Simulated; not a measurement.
# λ, α²F and ρ(T) of TiAl3 (I4/mmm)

Question: is the lattice of TiAl3 (I4/mmm) stable, and if so, what are its coupling constant and resistivity?

Program: an electronic-structure code. Level of theory: DFT PBE, scalar-relativistic, plane waves, PAW; PAW set soft_1. Results are calculated unless marked as measured.

**1. Set-up**

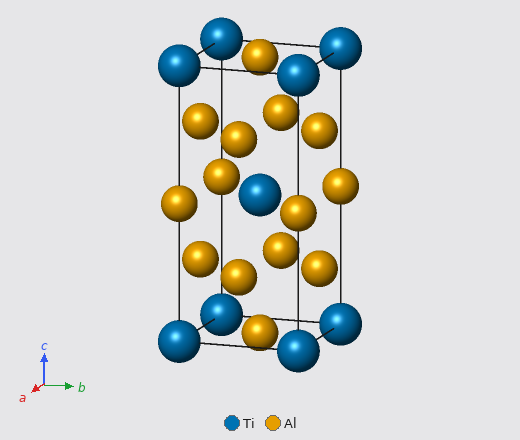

The cell as given, slightly off an axis (titanium blue, aluminium orange). This picture shows the conventional cell, with its axes. Some periodic images of atoms are drawn too.

**2. Relaxing cell and atoms**

Lattice constant and positions set the bands and the force constants, so the cell is relaxed first.

input.yaml reads:

```yaml
crystal:
  lattice:
    - [-1.9111067713, 1.9111067713, 4.2806687947]
    - [1.9111067713, -1.9111067713, 4.2806687947]
    - [1.9111067713, 1.9111067713, -4.2806687947]
  atoms:
    - { symbol: Ti, position: [0.0, 0.0, 0.0] }
    - { symbol: Al, position: [0.5, 0.5, 0.0] }
    - { symbol: Al, position: [0.75, 0.25, 0.5] }
    - { symbol: Al, position: [0.25, 0.75, 0.5] }
kpoints:
  mp_grid: { grid: [12, 12, 12] }
hamiltonian:
  xc: pbe
  pseudopotentials: { kind: paw, paw: { folder: soft_1 } }
scf:
  occupations: { method: gaussian, width: 0.1 }
output:
  forces: true
  stress: true
  eigenvalues: true
relax:
  adjacent_minimum: "off"
  f_tol: 0.005
  max_steps: 80
  cell: { stress_tol: 0.05 }
```

Command:

```sh
$ dft run input.yaml --threads 16 --pin off --max-ram 92160MiB --backend cuda --events-out ev --progress --plain --runs-dir out --max-vram 78GiB
```

Numbers of over 12 decimals in the logs are rounded to 6 here.

Output:

```text
Engine: dft, aarch64-unknown-linux-gnu
Pseudopotentials: kind: paw
Pseudopotential: Ti, paw, valence charge 12, recommended cutoff 420 eV (normal), soft_1/Ti.paw
Pseudopotential: Al, paw, valence charge 3, recommended cutoff 420 eV (normal), soft_1/Al.paw
Functional definition: PBE
  parameter kappa = 0.804
  parameter beta = 0.066725
  exchange = pbe_x(kappa = kappa, mu = beta*pi^2/3)
  correlation = pbe_c(beta = beta)
[...]
Crystal: 4 atoms, lattice volume = 62.538 Å³
Basis set: ecut = 420 eV, 1203 PW (Γ), exchange–correlation on 72×72×72 points (8 copies of the dense FFT grid, shifted against one another)
Bands: 15, of which v1, the nominal top of the filled ones, is band 11 counted from 1 (10 counted from 0)
Symmetry: 16 space group operations
Space group: I4/mmm (ITA 139), of the structure as read, at distance tolerance 4.0e-5 Å
k-points: 163 of 1728
Non-local potential: Ti, projectors of the file, l = 0: 3, l = 1: 2, l = 2: 3, l = 3: 1
Non-local potential: Al, projectors of the file, l = 0: 2, l = 1: 2, l = 2: 1
PAW form: soft (Blöchl's): semilocal exchange-correlation on the pseudo side does not see the compensation charge
PAW one-centre angular grid: Ti, 590 points (default); XC on 64 Gauss nodes
PAW one-centre angular grid: Al, 110 points (default); XC on 64 Gauss nodes
Initial density: superposition of atomic densities (chi_scale 0.1, normalization cell, long waves kept (reshape's long-wave potential 0.00 eV rms))
Initial wavefunctions: pseudopotential atomic-orbital guess
[...]
Functional: x = pbe(κ = 0.804, μ = 0.219515), c = pbe(β = 0.066725)
SCF iter   1: F=—  HF=-4114.041448 eV  |F-HF|=—  |Δ(HF+E_count)|=         —  Δρ=2.92e-2  dr2=6.23e-1  ethr=3.10e-3  ⟨swp⟩=5.1  Hψ=12652  notcnv=0
preconditioner: auto → Kerker (q_TF=auto, 2.275 Å⁻¹)  [metal: Δε(μ)=0.000 eV  Ē_g=5.572 eV  σ=0.100 eV  W_gap=0.00  n_scr=10 (ndim 8)  ℏωp=16.9 eV  f_vac=0.000  D(μ)=1.71/eV (n_scr^D=10)]
SCF iter   2: F=—  HF=-4113.896224 eV  |F-HF|=—  |Δ(HF+E_count)|=   1.45e-1  Δρ=1.86e-2  dr2=2.80e-1  ethr=2.97e-3  ⟨swp⟩=2.0  Hψ=4423  notcnv=0
[...]
SCF iter   7: F=-4113.761444 eV  HF=-4113.761444 eV  |F-HF|=2.34e-9  |Δ(HF+E_count)|=   2.28e-8  Δρ=2.69e-6  dr2=4.47e-9  ethr=4.76e-10  ⟨swp⟩=4.1  Hψ=10258  notcnv=0
SCF 1 converged in 7 iterations: F = -4113.761444 eV  dr2 = 4.47e-9
  greatest PAW one-centre occupation: 0.999 electrons in one spin orbital (limit 2), on the Ti atom at site 0 (counted from 0), in its partial waves of l = 0
relax step   1: F+E_penalty+E_count = -4113.76144384 eV  Δ(F+E_penalty+E_count) = +0.000e0 eV  max|allowed force component| = 5.204e-18 eV/Å  Δτ_max = 0.0000 Å  P = +2.075 GPa  Ω = 62.538 Å³  (7 SCF iters, dr2 threshold 1.00e-7 eV, accepted)
[...]
Crystal: 4 atoms, lattice volume = 64.201 Å³
Basis set: ecut = 420 eV, 1299 PW (Γ), exchange–correlation on 72×72×72 points (8 copies of the dense FFT grid, shifted against one another)
[...]
iter 1 solved again at ethr=3.66e-6 eV; its pass at ethr=3.10e-3 eV (dr2=7.68e-4 eV) is discarded
SCF iter   1: F=—  HF=-4113.767507 eV  |F-HF|=—  |Δ(HF+E_count)|=         —  Δρ=8.23e-4  dr2=6.65e-4  ethr=3.66e-6  ⟨swp⟩=1.2  Hψ=15225  notcnv=0
preconditioner: auto → Kerker (q_TF=auto, 2.265 Å⁻¹)  [metal: Δε(μ)=0.013 eV  Ē_g=5.438 eV  σ=0.100 eV  W_gap=0.07  n_scr=10 (ndim 8)  ℏωp=16.7 eV  f_vac=0.000  D(μ)=1.77/eV (n_scr^D=10)]
SCF iter   2: F=—  HF=-4113.767249 eV  |F-HF|=—  |Δ(HF+E_count)|=   2.58e-4  Δρ=5.55e-4  dr2=3.34e-4  ethr=3.17e-6  ⟨swp⟩=1.0  Hψ=2445  notcnv=0
[...]
SCF iter   6: F=-4113.767126 eV  HF=-4113.767126 eV  |F-HF|=2.59e-10  |Δ(HF+E_count)|=   2.71e-9  Δρ=9.51e-7  dr2=4.40e-10  ethr=1.16e-10  ⟨swp⟩=1.7  Hψ=6946  notcnv=0
SCF 2 converged in 6 iterations: F = -4113.767126 eV  dr2 = 4.40e-10
relax step   2: F+E_penalty+E_count = -4113.76712553 eV  Δ(F+E_penalty+E_count) = -5.682e-3 eV  max|allowed force component| = 1.041e-17 eV/Å  Δτ_max = 0.0000 Å  P = -0.756 GPa  Ω = 64.201 Å³  energy of the carried Pulay correction = -4.298e-4 eV  (6 SCF iters, dr2 threshold 4.00e-7 eV, accepted)
[...]
Crystal: 4 atoms, lattice volume = 63.742 Å³
[...]
iter 1 solved again at ethr=2.76e-7 eV; its pass at ethr=3.10e-3 eV (dr2=5.79e-5 eV) is discarded
[...]
SCF iter   6: F=-4113.768718 eV  HF=-4113.768718 eV  |F-HF|=2.73e-11  |Δ(HF+E_count)|=  5.55e-10  Δρ=3.42e-7  dr2=4.96e-11  ethr=1.33e-11  ⟨swp⟩=1.0  Hψ=6267  notcnv=0
SCF 3 converged in 6 iterations: F = -4113.768718 eV  dr2 = 4.96e-11
relax step   3: F+E_penalty+E_count = -4113.76871805 eV  Δ(F+E_penalty+E_count) = -1.593e-3 eV  max|allowed force component| = 9.541e-18 eV/Å  Δτ_max = 0.0000 Å  P = -0.024 GPa  Ω = 63.742 Å³  energy of the carried Pulay correction = -3.105e-4 eV  (6 SCF iters, dr2 threshold 4.00e-7 eV, accepted)
[...]
iter 1 solved again at ethr=5.83e-8 eV; its pass at ethr=3.10e-3 eV (dr2=1.22e-5 eV) is discarded
SCF iter   1: F=—  HF=-4113.768956 eV  |F-HF|=—  |Δ(HF+E_count)|=         —  Δρ=3.94e-5  dr2=3.55e-8  ethr=5.83e-8  ⟨swp⟩=3.0  Hψ=19743  notcnv=0
[...]
SCF iter   2: F=—  HF=-4113.769043 eV  |F-HF|=—  |Δ(HF+E_count)|=   8.70e-5  Δρ=2.02e-5  dr2=1.45e-8  ethr=1.69e-10  ⟨swp⟩=2.2  Hψ=3980  notcnv=0
SCF iter   3: F=—  HF=-4113.769043 eV  |F-HF|=—  |Δ(HF+E_count)|=   4.69e-7  Δρ=1.34e-6  dr2=1.79e-10  ethr=6.92e-11  ⟨swp⟩=2.9  Hψ=4017  notcnv=0
SCF iter   4: F=—  HF=-4113.769043 eV  |F-HF|=—  |Δ(HF+E_count)|=   1.64e-9  Δρ=2.66e-7  dr2=4.87e-11  ethr=1.00e-12  ⟨swp⟩=2.9  Hψ=4146  notcnv=0
iter 5 did not close the SCF: its close was put off for the readings that it lacked (scf_convergence_deferred on its scf_iter line)
SCF iter   5: F=-4113.769043 eV  HF=-4113.769043 eV  |F-HF|=9.09e-13  |Δ(HF+E_count)|=  1.00e-11  Δρ=3.88e-8  dr2=7.25e-13  ethr=1.00e-12  ⟨swp⟩=1.0  Hψ=2445  notcnv=0
SCF iter   6: F=-4113.769043 eV  HF=-4113.769043 eV  |F-HF|=9.09e-13  |Δ(HF+E_count)|=  1.82e-12  Δρ=6.09e-9  dr2=1.60e-14  ethr=1.00e-12  ⟨swp⟩=1.9  Hψ=6188  notcnv=0
SCF 4 converged in 6 iterations: F = -4113.769043 eV  dr2 = 1.60e-14
relax step   4: F+E_penalty+E_count = -4113.76904314 eV  Δ(F+E_penalty+E_count) = -3.251e-4 eV  max|allowed force component| = 2.602e-18 eV/Å  Δτ_max = 0.0000 Å  P = -0.019 GPa  Ω = 63.742 Å³  stress off target by 2.72e-2 GPa  SCF on the basis re-selected at this cell (its energy is not comparable with the rows above)  (6 SCF iters)
basis re-selected at this cell: Δ(F+E_penalty+E_count) = -3.251e-4 eV, ΔP = +0.005 GPa vs the last step (what re-selecting the basis moved, of the pressure what is left beyond the Pulay correction that the steps carried, after the strain that the cell walked since its last selection, with what the two solves' SCF thresholds leave and, on support functions, any second-order correction that the steps lacked; it is no m [...]
SCF converged after 6 iterations
Free energy (F): -4113.769043 eV
Harris-Foulkes:  -4113.769043 eV  (|F-HF|=9.09e-13)
Internal energy: -4113.760106 eV  (E = F + TS)
E sigma→0 (E₀):  -4113.764575 eV
Entropy (-TS):   -0.008937 eV (-2.234 meV/atom)
Fermi energy:    9.453569 eV
--- Per-component energies (eV) ---
  E_band       = -155.194265
  E_kinetic    = 349.951306
  E_local      = -1254.779141  (includes V_loc(G=0)·N_el)
  E_nonlocal   = 91.962271
  E_hartree    = 538.212846
  E_xc         = -230.222379
  E_vxc        = -234.295190  (∫ρ·V_xc dr)
  E_paw        = -2450.922555  (= ΣΔE_a)
  E_vpaw       = -184.459118  (= ΣTr[D̂ρ^β])
  E_aug_tail   = -0.000084  (compensation charges beyond the density's cutoff)
  E_ewald      = -1157.962369
  E_smearing   = -0.008937  (= −TS)
  E_closure    = 0.000000  (closes the sum)
  Σ components = -4113.769043   (vs F -4113.769043, Δ=0.00e0)
--- Forces (eV/Å), atoms counted from 1 ---
  atom   1  Ti     0.00000000     0.00000000    -0.00000000
  atom   2  Al    -0.00000000    -0.00000000     0.00000000
  atom   3  Al     0.00000000     0.00000000     0.00000000
  atom   4  Al     0.00000000     0.00000000     0.00000000
  max |Σ_I F_I| component: 3.47e-18 eV/Å
--- Stress (GPa, compression-positive) ---
       -0.014443       0.000000       0.000000
        0.000000      -0.014443      -0.000000
        0.000000       0.000000      -0.027159
  P = ⅓ Tr σ = -0.0187 GPa (-0.187 kbar)
--- Band table (eV; the first three rows and the last of 163) ---
  k-point 0: bands = [... 7 lower, 8.0855, 8.2490, 8.2490, 10.2781, 11.1695, 11.1695, 11.6845, 11.8136]
  k-point 1: bands = [... 7 lower, 7.8183, 7.9293, 8.2354, 9.6687, 11.3187, 11.3464, 11.4625, 12.1875]
  k-point 2: bands = [... 7 lower, 7.0346, 7.5896, 8.2140, 8.6100, 11.3233, 11.5104, 11.5610, 12.5163]
  k-point 162: bands = [... 7 lower, 8.5351, 8.5351, 9.2291, 10.1596, 10.1596, 10.3932, 12.4963, 14.0763]
--- Relaxed structure (3 steps of the walk, 3 accepted, 1 SCFs on fresh bases) ---
  F+E_penalty+E_count = -4113.76904314 eV   max|allowed force component| = 2.602e-18 eV/Å   (the final SCF, on the basis selected at the relaxed cell)
  cell:  # Å, volume = 63.7421 Å³
    - [-1.922797, 1.922797, 4.310221]
    - [1.922797, -1.922797, 4.310221]
    - [1.922797, 1.922797, -4.310221]
  atoms:
    - { symbol: Ti, position: [0, 0, 0] }
    - { symbol: Al, position: [0.5, 0.5, 0] }
    - { symbol: Al, position: [0.75, 0.25, 0.5] }
    - { symbol: Al, position: [0.25, 0.75, 0.5] }
```

Elapsed: 3.2 s, on 1 × NVIDIA GB200 with 16 threads of Arm Neoverse V2, shared host; peak memory 1.1 GiB.

The steps of the relaxation:

```tsv
step	energy less that of the first step (eV)	largest force component (eV/Å)	pressure (GPa)	volume (Å³)
1	0.0000	0.0000	2.07	62.54
2	-0.0057	0.0000	-0.76	64.20
3	-0.0073	0.0000	-0.02	63.74
4*	-0.0076	0.0000	-0.02	63.74
```

Relaxation steps marked * repeat the geometry before them on a plane-wave basis chosen anew for their cell, so energy and pressure can jump there.

The run keeps the 16 symmetry operations that it works with, so distortions that break them were not tested.

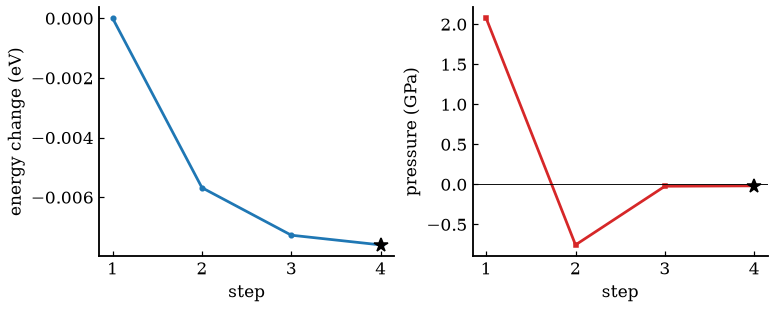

Energy and pressure along the relaxation. Stars mark steps on a basis chosen anew.

```tsv
conventional cell, symmetrised	before	after	change
a (Å)	3.822	3.846	+0.6 %
b (Å)	3.822	3.846	+0.6 %
c (Å)	8.561	8.620	+0.7 %
volume (Å³/atom)	15.63	15.94	+1.9 %
```

Final coordinates:

```xyz
4
Lattice="-1.9228 1.9228 4.3102 1.9228 -1.9228 4.3102 1.9228 1.9228 -4.3102" Properties=species:S:1:pos:R:3 pbc="T T T"
Ti    0.0000    0.0000    0.0000
Al    0.0000    0.0000    4.3102
Al    0.0000    1.9228    2.1551
Al    1.9228    0.0000    2.1551
```

Numbers from this step:

- pressure: -0.01868 GPa
- volume per atom: 15.94 Å³/atom
- metallic on mesh: yes
- gap on the k-mesh: 0 eV

The largest force is now zero by symmetry and the largest stress component 0.027 GPa.

**3. Tight relaxation**

No force is left; the cell is relaxed once more with another smearing and tight thresholds.

input.yaml, the sections that differ from step 2:

```yaml
crystal:
  lattice:
    - [-1.9227974569, 1.9227974569, 4.3102212806]
    - [1.9227974569, -1.9227974569, 4.3102212806]
    - [1.9227974569, 1.9227974569, -4.3102212806]
  atoms:
    - { symbol: Ti, position: [0.0, 0.0, 0.0] }
    - { symbol: Al, position: [0.5, 0.5, 0.0] }
    - { symbol: Al, position: [0.75, 0.25, 0.5] }
    - { symbol: Al, position: [0.25, 0.75, 0.5] }
scf:
  occupations: { method: methfessel_paxton, width: 0.2 }
relax:
  adjacent_minimum: "off"
  f_tol: 0.001
  max_steps: 60
  cell: { stress_tol: 0.01 }
# kpoints, hamiltonian, output: as in step 2
```

Output:

```text
[the first part of the log is left out]
  E_vpaw       = -184.459181  (= ΣTr[D̂ρ^β])
  E_aug_tail   = -0.000085  (compensation charges beyond the density's cutoff)
  E_ewald      = -1158.064454
  E_smearing   = 0.001068  (= −TS)
  E_closure    = 0.000000  (closes the sum)
  Σ components = -4113.764506   (vs F -4113.764506, Δ=0.00e0)
[...]
--- Stress (GPa, compression-positive) ---
       -0.000020       0.000000       0.000000
        0.000000      -0.000020       0.000000
        0.000000       0.000000       0.000528
  P = ⅓ Tr σ = 0.0002 GPa (0.002 kbar)
--- Band table (eV; the first three rows and the last of 163) ---
[...]
--- Relaxed structure (3 steps of the walk, 3 accepted, 1 SCFs on fresh bases) ---
[...]
cell:  # Å, volume = 63.7230 Å³
    - [-1.922440, 1.922440, 4.310531]
    - [1.922440, -1.922440, 4.310531]
    - [1.922440, 1.922440, -4.310531]
  atoms:
    - { symbol: Ti, position: [0, 0, 0] }
    - { symbol: Al, position: [0.5, 0.5, 0] }
    - { symbol: Al, position: [0.75, 0.250000, 0.500000] }
    - { symbol: Al, position: [0.250000, 0.75, 0.500000] }
```

Wall time 3.1 s (1 × NVIDIA GB200 with 16 threads); peak memory 1.2 GiB; 13 s of CPU time.

Little changed from the start: no atom moved by 0.005 Å and no cell edge by 0.1 %.

Numbers from this step:

| Property | Result |
| --- | --- |
| pressure | 1.62e-4 GPa |
| volume per atom | 15.93 Å³/atom |

The largest force is now zero by symmetry and the largest stress component 5.3e-4 GPa, small enough for phonons.

(Part 1 of 3 ends here.)

[Logs are printed without paths, hosts, clocks, repeated set-up lines and the standing remarks that a program may print on its own settings, such as how far it seeks lower states.]

[Hosts, paths, dates, database ids (printed as entryN), source tags and the programs' standing remarks are cut or masked in the printed files.]
